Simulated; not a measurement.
# Optical spectrum of NaH, level by level

How far do the settings move the optical read-outs of NaH?

Program: an electronic-structure code. Level of theory: DFT, PBE, plane-wave PAW, default files, scalar-relativistic, independent-particle optical response without local fields. Results are calculated unless marked as measured.

### Step 1. The starting structure

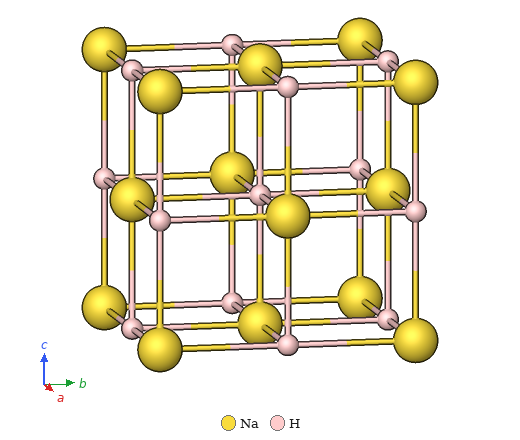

The starting structure, seen slightly off an axis (sodium yellow, hydrogen pink). This picture shows the conventional cell, with its axes. Some periodic images of atoms are drawn too.

Structure file:

```cif
data_structure
_symmetry_space_group_name_H-M 'P 1'
_symmetry_Int_Tables_number 1
_cell_length_a 3.4507
_cell_length_b 3.4507
_cell_length_c 3.4507
_cell_angle_alpha 60.000
_cell_angle_beta 60.000
_cell_angle_gamma 60.000
_cell_volume 29.05
loop_
_atom_site_label
_atom_site_type_symbol
_atom_site_fract_x
_atom_site_fract_y
_atom_site_fract_z
_atom_site_occupancy
Na1 Na 0.00000 0.00000 0.00000 1
H2 H 0.50000 0.50000 0.50000 1
```

### Step 2. Spectrum

The spectrum is a sum over vertical transitions between filled and empty bands at the fixed density, so many empty bands are needed.

input.yaml

```yaml
crystal:
  lattice:
    - [0.0, 2.44, 2.44]
    - [2.44, 0.0, 2.44]
    - [2.44, 2.44, 0.0]
  atoms:
    - { symbol: Na, position: [0.0, 0.0, 0.0] }
    - { symbol: H, position: [0.5, 0.5, 0.5] }
kpoints:
  mp_grid: { grid: [8, 8, 8] }
scf:
  occupations: { method: fixed }
hamiltonian:
  xc: pbe
  pseudopotentials: { kind: paw }
output:
  optics:
    e_range: [0, 20]
    de: 0.05
    sigma: 0.1
    nscf_kmesh: { grid: [11, 11, 11] }
    bands: auto
```

On the command line:

```console
dft run input.yaml --threads 2 --pin off --max-ram 5120MiB --backend cpu --events-out ev --progress --plain --runs-dir out
```

Numbers of over 12 decimals in the logs are rounded to 6 here.

Log:

```text
[...]
Crystal: 2 atoms, lattice volume = 29.054 Å³
Basis set: ecut = 420 eV, 537 PW (Γ)
Bands: 9, of which v1, the nominal top of the filled ones, is band 5 counted from 1 (4 counted from 0)
[...]
Space group: Fm-3m (ITA 225), of the structure as read, at distance tolerance 3.1e-5 Å
k-points: 29 of 512
[...]
preconditioner: auto → none  [insulator: Δε(μ)=3.703 eV  Ē_g=10.924 eV  n_scr=8 (ndim 8)  ℏωp=9.7 eV  f_vac=0.000  ε∞_Penn≈1.8]
[...]
SCF 1 converged in 8 iterations: F = -1502.678791 eV  dr2 = 6.03e-13
[...]
SCF converged after 8 iterations
Free energy (F): -1502.678791 eV
[...]
Fermi energy:    0.679020 eV
[...]
(head of the table of spectra)
# eps_inf(xx yy zz) = 3.169444 3.169444 3.169444
# eps_inf_bands = all
# eps_inf_summed_bands(xx yy zz) = 3.148291 3.148291 3.148291
# eps_inf_completed(xx yy zz) = 3.169444 3.169444 3.169444
# k_sum = mesh_cells
# eps2_relative_error = 0.0016
# eps_inf_relative_error = 0.0039
# f_sum_n_eff(xx yy zz) = 4.672863 4.672863 4.672863 of n_electrons = 10.000000
# f_sum_n_eff_momentum_only(xx yy zz) = 2.919303 2.919303 2.919303
# n_bands = 26
# n_bands_set_by = photon_energy
# valid_up_to_ev = 40.285416
# evaluated_top_ev = 99.700000
# all_electron_strengths = true
# band_completion = completed
# lanczos_steps = 4
# wanted_up_to_ev = 28.320500
# change_inside_cells = 0.0001 (estimated)
```

The job ended after 6.8 s (2 threads of Arm Neoverse V1, shared host; peak memory 0.55 GiB; 13 s of CPU time).

Read-outs, printed or worked out from the files:

- electronic dielectric constant ε∞, mean over x, y and z (by symmetry where fewer were run): 3.169
- absorption onset, first axis (α over 10⁴ cm⁻¹, or the direct gap if that lies higher): 4.655 eV
- main peak of Im epsilon, first axis: 5.347 eV
- centre of weight of the strongest loss peak in the window: 10.63 eV
- least direct gap on the mesh: 4.655 eV
- bands summed: 26
- spectra valid up to: 40.29 eV
- program's estimate of the k-sum error in Im epsilon: 0.16 %
- electrons in the f-sum: 4.673

The Im ε, any direction has structure finer than the step of the table below, so its rows give means over 1 eV, whole bins alone (the curve runs from 0 to 20 eV). Peaks (eV: height): 5.3: 13.1.

The Im ε, any direction by photon energy; means over each step:

```tsv
photon energy (eV)	Im ε, any direction
3	0
4	0.0177
5	8.30
6	5.29
7	2.16
8	1.11
9	0.795
10	0.582
11	0.464
12	0.325
13	0.252
14	0.214
15	0.157
16	0.0834
17	0.0962
18	0.0532
19	0.0526
```

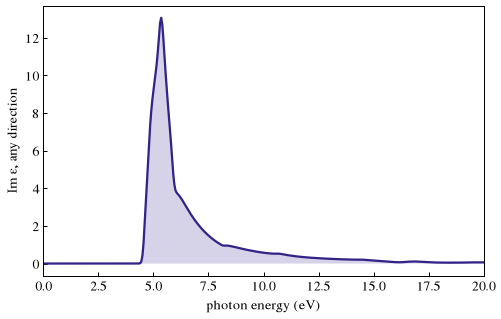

Im ε, any direction against photon energy.

### Step 3. Functional r2SCAN

The geometry of step 2 again, with the functional and the cutoff changed.

One rung up from the GGA: a meta-GGA.

This step: DFT, r2SCAN, plane-wave PAW, default files, scalar-relativistic, independent-particle optical response without local fields.

Edit input.yaml of step 2 so:

```diff
@@ -13,3 +13,3 @@
 hamiltonian:
-  xc: pbe
+  xc: r2scan
   pseudopotentials: { kind: paw }
```

Total energies of two functionals don't compare. The cutoff isn't typed and follows the default for these files.

Log:

```text
[...]
Crystal: 2 atoms, lattice volume = 29.054 Å³
Basis set: ecut = 500 eV, 725 PW (Γ), exchange–correlation on 108×108×108 points (64 copies of the dense FFT grid, shifted against one another)
Bands: 9, of which v1, the nominal top of the filled ones, is band 5 counted from 1 (4 counted from 0)
[...]
k-points: 29 of 512
[...]
SCF 1 converged in 7 iterations: F = -1505.130632 eV  dr2 = 9.47e-13
[...]
SCF converged after 7 iterations
Free energy (F): -1505.130632 eV
[...]
Fermi energy:    0.359866 eV
[...]
(head of the table of spectra)
# eps_inf(xx yy zz) = 2.844499 2.844499 2.844499
# eps_inf_bands = all
# eps_inf_summed_bands(xx yy zz) = 2.822526 2.822526 2.822526
# eps_inf_completed(xx yy zz) = 2.844499 2.844499 2.844499
# k_sum = mesh_cells
# eps2_relative_error = 0.0018
# eps_inf_relative_error = 0.0040
# f_sum_n_eff(xx yy zz) = 4.801870 4.801870 4.801870 of n_electrons = 10.000000
# f_sum_n_eff_momentum_only(xx yy zz) = 2.757706 2.757706 2.757706
# n_bands = 26
# n_bands_set_by = photon_energy
# valid_up_to_ev = 42.094487
# evaluated_top_ev = 104.200000
# all_electron_strengths = true
# band_completion = completed
# lanczos_steps = 4
# wanted_up_to_ev = 28.320500
# change_inside_cells = 0.0001 (estimated)
```

Run time: 12 s. Hardware: 2 threads; peak memory 0.61 GiB; 23 s of CPU time.

This step gave:

```
electronic dielectric constant ε∞, mean over x, y and z (by symmetry where fewer were run) : 2.844
absorption onset, first axis (α over 10⁴ cm⁻¹, or the direct gap if that lies higher)      : 5.244 eV
main peak of Im epsilon, first axis                                                        : 5.919 eV
centre of weight of the strongest loss peak in the window                                  : 11.21 eV
least direct gap on the mesh                                                               : 5.244 eV
spectra valid up to                                                                        : 42.09 eV
program's estimate of the k-sum error in Im epsilon                                        : 0.18 %
electrons in the f-sum                                                                     : 4.802
```

The Im ε has structure finer than the step of the table below, so its rows give means over 2 eV, whole bins alone (the curve runs from 0 to 20 eV). Peaks (eV: height): base run 5.3: 13.1; functional r2SCAN 5.9: 11.6.

The runs together. The Im ε by photon energy; means over each step:

```tsv
photon energy (eV)	base run	functional r2SCAN
2	0	0
4	1.30	4.5e-4
6	6.14	6.04
8	1.22	1.68
10	0.600	0.720
12	0.334	0.462
14	0.212	0.258
16	0.101	0.151
18	0.0605	0.0798
```

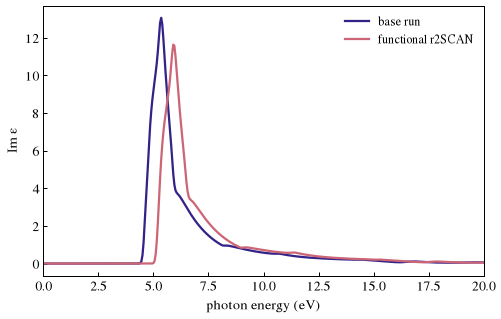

Im ε against photon energy.

ε∞ goes from 3.17 to 2.84, the least direct gap goes from 4.66 to 5.24 eV, the onset goes from 4.66 to 5.24 eV and the main peak goes from 5.35 to 5.92 eV, at 1.8 times the base run's time.

### Step 4. Spin-orbit coupling

Does spin-orbit coupling matter here? It needs spinor wave functions, so it costs several times more.

This step: DFT, PBE, plane-wave PAW, default files, with spin-orbit coupling, independent-particle optical response without local fields.

input.yaml, the sections that differ from step 3:

```yaml
hamiltonian:
  xc: pbe
  pseudopotentials: { kind: paw_fr }
magnetization:
  noncollinear: true
  spin_orbit: true
output:
  optics:
    e_range: [0, 15]
    de: 0.05
    sigma: 0.1
    nscf_kmesh: { grid: [11, 11, 11] }
    bands: { spectra_wanted_up_to: 15 }
# crystal, kpoints, scf: as in step 3
```

Log:

```text
[...]
Crystal: 2 atoms, lattice volume = 29.054 Å³
Basis set: ecut = 420 eV, 537 PW (Γ)
Bands: 18, of which v1, the nominal top of the filled ones, is band 10 counted from 1 (9 counted from 0)
[...]
k-points: 29 of 512
[...]
SCF 1 converged in 8 iterations: F = -1502.701338 eV  dr2 = 1.50e-12
[...]
SCF converged after 8 iterations
Magnetization: |M| = 0.0000 μB,  M = (+0.0000, +0.0000, +0.0000) μB
[...]
Free energy (F): -1502.701338 eV
[...]
Fermi energy:    0.679021 eV
[...]
(head of the table of spectra)
# eps_inf(xx yy zz) = 3.169349 3.169349 3.169349
# eps_inf_bands = all
# eps_inf_summed_bands(xx yy zz) = 3.125992 3.125992 3.125992
# eps_inf_completed(xx yy zz) = 3.169349 3.169349 3.169349
# k_sum = mesh_cells
# eps2_relative_error = 0.0016
# eps_inf_relative_error = 0.0038
# f_sum_n_eff(xx yy zz) = 3.212033 3.212033 3.212033 of n_electrons = 10.000000
# f_sum_n_eff_momentum_only(xx yy zz) = 2.412999 2.412999 2.412999
# n_bands = 29
# n_bands_set_by = photon_energy
# valid_up_to_ev = 22.759833
# evaluated_top_ev = 80.300000
# all_electron_strengths = true
# band_completion = completed
# lanczos_steps = 6
# wanted_up_to_ev = 15.000000
# change_inside_cells = 0.0002 (estimated)
```

Elapsed: 30 s, on 2 threads; peak memory 0.68 GiB; 59 s of CPU time.

Read-outs, printed or worked out from the files:

* electronic dielectric constant ε∞, mean over x, y and z (by symmetry where fewer were run): 3.169
* absorption onset, first axis (α over 10⁴ cm⁻¹, or the direct gap if that lies higher): 4.655 eV
* main peak of Im epsilon, first axis: 5.347 eV
* centre of weight of the strongest loss peak in the window: 10.63 eV
* least direct gap on the mesh: 4.655 eV
* bands summed: 29
* spectra valid up to: 22.76 eV
* program's estimate of the k-sum error in Im epsilon: 0.16 %
* electrons in the f-sum: 3.212

The runs together. The Im ε by photon energy; read off at these points:

```tsv
photon energy (eV)	base run	spin-orbit coupling
4.0	0	0
5.0	9.23	9.23
5.4	12.7	12.7
6.0	3.89	3.89
7.0	2.12	2.12
8.0	1.05	1.05
9.0	0.792	0.792
10.0	0.575	0.575
11.0	0.465	0.465
12.0	0.323	0.322
13.0	0.251	0.251
14.0	0.211	0.211
15.0	0.157	0.157
16.0	0.0744	-
17.0	0.104	-
18.0	0.0508	-
19.0	0.0507	-
20.0	0.0614	-
```

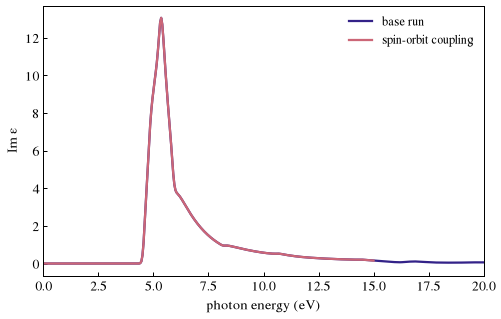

Im ε, plotted against photon energy.

ε∞ stays at 3.17, the least direct gap stays at 4.66 eV, the onset stays at 4.66 eV and the main peak stays at 5.35 eV, at 4.4 times the base run's time.

### Step 5. Volume, -10 %

How does the response follow a deformation of the cell?

This step: DFT, PBE, plane-wave PAW, default files, scalar-relativistic, independent-particle optical response without local fields.

input.yaml

```yaml
crystal:
  lattice:
    - [0.0, 2.3557940984, 2.3557940984]
    - [2.3557940984, 0.0, 2.3557940984]
    - [2.3557940984, 2.3557940984, 0.0]
  atoms:
    - { symbol: Na, position: [0.0, 0.0, 0.0] }
    - { symbol: H, position: [0.5, 0.5, 0.5] }
kpoints:
  mp_grid: { grid: [8, 8, 8] }
scf:
  occupations: { method: fixed }
hamiltonian:
  xc: pbe
  pseudopotentials: { kind: paw }
output:
  optics:
    e_range: [0, 20]
    de: 0.05
    sigma: 0.1
    nscf_kmesh: { grid: [11, 11, 11] }
    bands: auto
```

Log:

```text
[...]
Crystal: 2 atoms, lattice volume = 26.148 Å³
Basis set: ecut = 420 eV, 531 PW (Γ)
Bands: 9, of which v1, the nominal top of the filled ones, is band 5 counted from 1 (4 counted from 0)
[...]
k-points: 29 of 512
[...]
SCF 1 converged in 9 iterations: F = -1502.668350 eV  dr2 = 1.04e-12
[...]
SCF converged after 9 iterations
Free energy (F): -1502.668350 eV
[...]
Fermi energy:    1.231368 eV
[...]
(head of the table of spectra)
# eps_inf(xx yy zz) = 3.185356 3.185356 3.185356
# eps_inf_bands = all
# eps_inf_summed_bands(xx yy zz) = 3.164269 3.164269 3.164269
# eps_inf_completed(xx yy zz) = 3.185356 3.185356 3.185356
# k_sum = mesh_cells
# eps2_relative_error = 0.0013
# eps_inf_relative_error = 0.0038
# f_sum_n_eff(xx yy zz) = 4.881828 4.881828 4.881828 of n_electrons = 10.000000
# f_sum_n_eff_momentum_only(xx yy zz) = 2.974802 2.974802 2.974802
# n_bands = 26
# n_bands_set_by = photon_energy
# valid_up_to_ev = 42.920765
# evaluated_top_ev = 102.850000
# all_electron_strengths = true
# band_completion = completed
# lanczos_steps = 4
# wanted_up_to_ev = 29.852428
# change_inside_cells = 0.0001 (estimated)
```

It took 6.5 s on 2 threads; peak memory 0.54 GiB.

Numbers from this step:

```
electronic dielectric constant ε∞, mean over x, y and z (by symmetry where fewer were run) : 3.185
absorption onset, first axis (α over 10⁴ cm⁻¹, or the direct gap if that lies higher)      : 4.894 eV
main peak of Im epsilon, first axis                                                        : 5.617 eV
centre of weight of the strongest loss peak in the window                                  : 11.16 eV
least direct gap on the mesh                                                               : 4.894 eV
bands summed                                                                               : 26
spectra valid up to                                                                        : 42.92 eV
program's estimate of the k-sum error in Im epsilon                                        : 0.13 %
electrons in the f-sum                                                                     : 4.882
```

The atoms keep their fractional positions in the strained cell; they aren't relaxed.

The Im ε has structure finer than the step of the table below, so its rows give means over 1 eV, whole bins alone (the curve runs from 0 to 20 eV). Peaks (eV: height): base run 5.3: 13.1; volume, -10 % 5.6: 13.0.

The runs together. Im ε against photon energy; means over each step:

```tsv
photon energy (eV)	base run	volume, -10 %
3	0	0
4	0.0177	0
5	8.30	5.26
6	5.29	7.93
7	2.16	2.76
8	1.11	1.42
9	0.795	0.858
10	0.582	0.680
11	0.464	0.552
12	0.325	0.438
13	0.252	0.315
14	0.214	0.249
15	0.157	0.206
16	0.0834	0.150
17	0.0962	0.0829
18	0.0532	0.0936
19	0.0526	0.0536
```

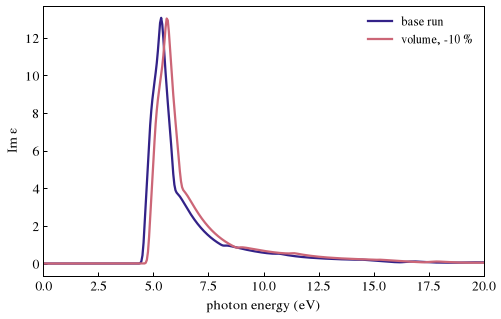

Im ε against photon energy.

ε∞ goes from 3.17 to 3.19, the least direct gap goes from 4.66 to 4.89 eV, the onset goes from 4.66 to 4.89 eV and the main peak goes from 5.35 to 5.62 eV, at about the same cost.

[end of part 1 of 2]

[Logs are printed without paths, hosts, clocks, repeated set-up lines and the standing remarks that a program may print on its own settings, such as how far it seeks lower states.]

[Hosts, paths, dates, database ids (printed as entryN), source tags and the programs' standing remarks are cut or masked in the printed files.]
